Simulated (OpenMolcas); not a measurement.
# Single-point calculation of Si₄

Si₄ (silicon tetramer), computed with B98/pcseg-2, RKS (OpenMolcas 26.06).

The geometry comes from this level: GFN2-xTB.

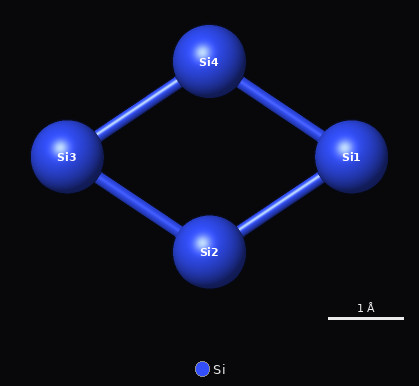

*The input geometry (ball-and-stick view, seen on its broad side; atoms are numbered from 1 in the order of the input).*

Bond lengths as drawn: Si–Si 2.29 Å.

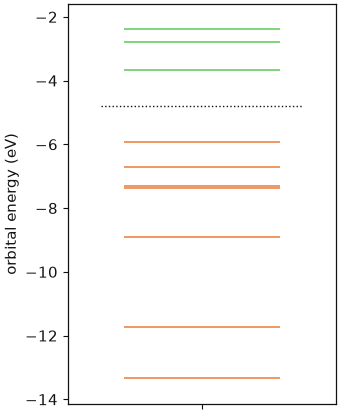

*Orbital energies near the frontier; the dotted line parts filled from empty levels, and levels within 0.02 eV of each other stand side by side.*

Highest filled −5.94 eV, lowest empty −3.66 eV, 2.28 eV apart.

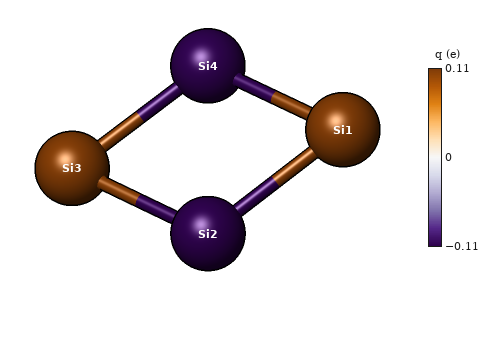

*Mulliken charges, as the colour of each atom (ball-and-stick view, seen at a tilt; atoms are numbered from 1 in the order of the input).*

By element: Si −0.11 to +0.11 e.

The input and output of the run follow.

Input file:
```
* Si4 Kohn-Sham DFT
&GATEWAY
BASLIB=$CurrDir
COORD=geom.xyz
BASIS=pcseg-2
GROUP=NoSym
&SEWARD
&SCF
KSDFT=HYB_GGA_XC_SB98_2C
PRORBITALS=0
```

File geom.xyz:
```
4

Si     1.034120    -0.476140     1.525080
Si    -0.921360     0.442170     0.763360
Si    -1.025220     0.495440    -1.524760
Si     0.912460    -0.461460    -0.763680
```

Run as:
```bash
export MOLCAS_MEM=1860
pymolcas job.input > job.log
```

The program's output:
```
--- Start Module: gateway ---

                                              &GATEWAY

                       available to each process: 1.9 GB of memory, 1 thread

 Basis Set     1 Label: SI.PCSEG-2
 Basis set is read from library:.
 basistype.tbl is not found

++    Symmetry information:
      ---------------------

                    Character Table for C1

                             E
                    a        1  x, y, xy, Rz, z, xz, Ry, yz, Rx, I
--

++    Basis set information:
      ----------------------

      Basis set label: SI.PCSEG-2.........

      Electronic valence basis set:
      ------------------
      Associated Effective Charge  14.000000 au
      Associated Actual Charge     14.000000 au
      Nuclear Model: Point charge

      Shell  nPrim  nBasis  Cartesian Spherical Contaminant
         s      15       5        X
         p      11       4        X
         d       2       2                 X
         f       1       1                 X
--

++    Molecular structure info:
      -------------------------

                    ************************************************
                    **** Cartesian Coordinates / bohr, angstrom ****
                    ************************************************

     Center  Label                x              y              z                     x              y              z
        1      SI1              1.954204      -0.899774       2.881984              1.034120      -0.476140       1.525080
        2      SI2             -1.741118       0.835580       1.442541             -0.921360       0.442170       0.763360
        3      SI3             -1.937385       0.936246      -2.881379             -1.025220       0.495440      -1.524760
        4      SI4              1.724300      -0.872033      -1.443146              0.912460      -0.461460      -0.763680

                    ***************************************
                    *    InterNuclear Distances / bohr    *
                    ***************************************

               1 SI1           2 SI2           3 SI3           4 SI4
    1 SI1      0.000000
    2 SI2      4.328839        0.000000
    3 SI3      7.192481        4.329543        0.000000
    4 SI4      4.331324        4.822059        4.329702        0.000000

                    *******************************************
                    *    InterNuclear Distances / angstrom    *
                    *******************************************

               1 SI1           2 SI2           3 SI3           4 SI4
    1 SI1      0.000000
    2 SI2      2.290723        0.000000
    3 SI3      3.806097        2.291095        0.000000
    4 SI4      2.292038        2.551724        2.291180        0.000000
--

            Nuclear Potential Energy            248.96576543 au

--- Stop Module: gateway /rc=_RC_ALL_IS_WELL_ ---

--- Start Module: seward ---

                                              &SEWARD

                       available to each process: 1.9 GB of memory, 1 thread

               SEWARD will generate:
                  Multipole Moment integrals up to order  2
                  Kinetic Energy integrals
                  Nuclear Attraction integrals (point charge)
                  One-Electron Hamiltonian integrals
                  Velocity integrals
                  Orbital angular momentum around (  0.0000   0.0000  -0.0000 )
                  Velocity quadrupole around (  0.0000   0.0000  -0.0000 )
                  Two-Electron Repulsion integrals

                   Integrals are discarded if absolute value <: 1.00E-14
                   Integral cutoff threshold is set to       <: 1.00E-16

            Nuclear Potential Energy            248.96576543 au

      Basis set specifications :
      Symmetry species         a
      Basis functions          136

--- Stop Module: seward /rc=_RC_ALL_IS_WELL_ ---
--- Module seward spent 8 seconds ---

--- Start Module: scf ---

                                                &SCF

                       available to each process: 1.9 GB of memory, 1 thread

 ###############################################################################
 ###     Minimized-density-differences option turned off!                    ###
 ###############################################################################
++    Input section:
      --------------

      Header of the integral files:

      Cartesian coordinates in angstrom:
      -----------------------------------------------------
      No.  Label        X            Y            Z
      -----------------------------------------------------
       1   SI1        1.03412000  -0.47614000   1.52508000
       2   SI2       -0.92136000   0.44217000   0.76336000
       3   SI3       -1.02522000   0.49544000  -1.52476000
       4   SI4        0.91246000  -0.46146000  -0.76368000
      -----------------------------------------------------
      Nuclear repulsion energy =  248.96576543
--

++    Orbital specifications:
      -----------------------

      Symmetry species               1
                                     a
      Frozen orbitals                0
      Occupied orbitals             28
      Secondary orbitals           108
      Deleted orbitals               0
      Total number of orbitals     136
      Number of basis functions    136
--

      Molecular charge                           0.000

      Numerical integration parameters
      --------------------------------
      Radial quadrature type:                         MHL
      Size of radial grid:                            75
      Lebedev angular grid:                           29
      Angular grid pruned with the crowding factor:  3.00E+00
                                 and fading factor:  6.00E+00
      Screening threshold for integral computation:   1.00E-11
      Radial quadrature accuracy:                     1.00E-25
      Maximum batch size:                             128
      AO values are stored on disk
      The same grid will be used for all iterations.

      DFT functional specifications
      -----------------------------
      Using Libxc version: 6.2.2
      Please cite the following reference:
      S. Lehtola, C. Steigemann, M. J.T. Oliveira, and M. A.L. Marques.,  SoftwareX 7, 1–5 (2018) doi:10.1016/j.softx.2017.11.002

      * SB98 (2c)

++    Optimization specifications:
      ----------------------------

      SCF Algorithm: Conventional
      D(i)-D(i-1) density differences are used
      Number of density matrices in core                 5
      Maximum number of NDDO SCF iterations            400
      Maximum number of HF SCF iterations              400
      Threshold for SCF energy change             1.00E-09
      Threshold for density matrix                1.00E-04
      Threshold for Fock matrix                   1.50E-04
      Threshold for linear dependence             1.00E-09
      Threshold at which DIIS is turned on        1.50E-01
      Maximum depth in the DIIS procedure                5
      Maximum depth in the BFGS Hessian update          30
      Threshold at which QNR/C2DIIS is turned on  7.50E-02
      Threshold for Norm(delta) (QNR/C2DIIS)      1.00E-03
      All orbitals punched on: SCFORB
--

      Input vectors read from INPORB
      Orbital file label: *Guess orbitals

++ Convergence information
                                   [...]      iterations: Energy and convergence statistics

Iter     Tot. [...]      One-elec.       Two-elec.     Energy      Max Dij or  Max Fij      DNorm      TNorm      AccCon     Time
         Energy          Energy          Energy        Change      Delta Norm                                                in Sec.

 The total and one-electron energies are shifted by a value of      1000. a.u.

   1  -157.482140552 -1161.410926006   754.963020027   0.00E+00    6.11E-01*   1.68E-01*    1.04E+01   2.68E+02   None         1.
   2  -157.476766521 -1176.508140323   770.065608374   5.37E-03*   1.24E-01*   8.01E-02*    3.67E+00   2.72E+02   EDIIS        1.
   3  -157.794894121 -1166.073661514   759.313001965  -3.18E-01*   4.60E-02*   9.37E-03*    1.10E+00   2.70E+02   c2DIIS       1.
   4  -157.799525819 -1167.624035228   760.858743981  -4.63E-03*   3.82E-02*   5.05E-03*    1.77E-01   2.70E+02   QNRc2DIIS    1.
   5  -157.799375101 -1167.085285635   760.320145106   1.51E-04*   2.12E-02*   5.83E-03*    1.69E-01   2.70E+02   QNRc2DIIS    1.
   6  -157.800067172 -1167.378826059   760.612993460  -6.92E-04*   3.78E-03*   1.27E-03*    9.23E-02   2.70E+02   QNRc2DIIS    1.
   7  -157.800087808 -1167.372861479   760.607008244  -2.06E-05*   1.10E-03*   1.75E-04*    1.23E-02   2.70E+02   QNRc2DIIS    1.
   8  -157.800088623 -1167.359003730   760.593149679  -8.16E-07*   5.64E-04    1.04E-04     4.53E-03   2.70E+02   QNRc2DIIS    1.
   9  -157.800088896 -1167.370170067   760.604315744  -2.73E-07*   1.83E-04    3.86E-05     2.00E-03   2.70E+02   QNRc2DIIS    1.
  10  -157.800088908 -1167.366863365   760.601009029  -1.15E-08*   1.69E-04    3.55E-05     8.93E-04   2.70E+02   QNRc2DIIS    1.
  11  -157.800088912 -1167.365360030   760.599505691  -4.02E-09*   7.68E-05    2.24E-05     5.56E-04   2.70E+02   QNRc2DIIS    1.
  12  -157.800088923 -1167.367048187   760.601193837  -1.14E-08*   6.96E-06    6.01E-07     3.98E-04   2.70E+02   QNRc2DIIS    1.
  13  -157.800088923 -1167.366998779   760.601144428  -1.59E-11    2.17E-06    6.24E-07     2.24E-05   2.70E+02   QNRc2DIIS    1.

       Convergence after  13 Iterations
--

 *****************************************************************************************************************************
 *                                             SCF/KS-DFT Program, Final results                                             *
 *                                                       Final Results                                                       *
 *****************************************************************************************************************************

::    Total KS-DFT energy                           -1157.8000889232
      One-electron energy                           -2167.3669987786
      Two-electron energy                             760.6011444280
      Nuclear repulsion energy                        248.9657654274
      Kinetic energy (interpolated)                  1157.4788246173
      Virial theorem                                    1.0002775552
      Total spin, S(S+1)                                0.0000000000
      Total spin, S                                     0.0000000000
      Max non-diagonal density matrix element           0.0000018655
      Max non-diagonal Fock matrix element              0.0000003293

      No orbitals printed

++    Molecular charges:
      ------------------

      Mulliken charges per centre
      ---------------------------

                SI1     SI2     SI3     SI4
      Total   13.8925 14.1076 13.8926 14.1073

      N-E      0.1075 -0.1076  0.1074 -0.1073

      Total electronic charge=   56.000000

      Total            charge=   -0.000000
--

++    Molecular properties:
      ---------------------

      Charge (e):
                      =   -0.0000
      Dipole Moment (debye):
      Origin of the operator (angstrom)=    0.0000    0.0000   -0.0000
                   X= -2.2126E-02               Y= -4.6688E-02               Z=  1.2988E-03           Total=  5.1682E-02
      Quadrupole Moment (debye*angstrom):
      Origin of the operator (angstrom)=    0.0000    0.0000   -0.0000
                  XX= -5.5249E+01              XY=  2.8629E+00              XZ= -2.2863E+00              YY= -5.0686E+01
                  YZ=  1.0296E+00              ZZ= -5.8105E+01
      In traceless form (debye*angstrom)
                  XX= -8.5387E-01              XY=  4.2944E+00              XZ= -3.4295E+00              YY=  5.9908E+00
                  YZ=  1.5443E+00              ZZ= -5.1369E+00
--

--- Stop Module: scf /rc=_RC_ALL_IS_WELL_ ---
--- Module scf spent 18 seconds ---

.##################.
.# Happy landing! #.
.##################.

    Timing: Wall=26.95 User=21.85 System=5.08
```

Results in brief:

| quantity | value |
| --- | --- |
| outcome | converged |
| total energy | −1157.800089 hartree |
| basis functions | 136 |
| HOMO | −5.94 eV |
| LUMO | −3.66 eV |
| dipole moment | 0.05 debye |
| hardware | 1 thread of Arm Neoverse V2, 24 GiB of memory available, shared host |
| wall time | 27 s |
| peak memory | 1 GiB |
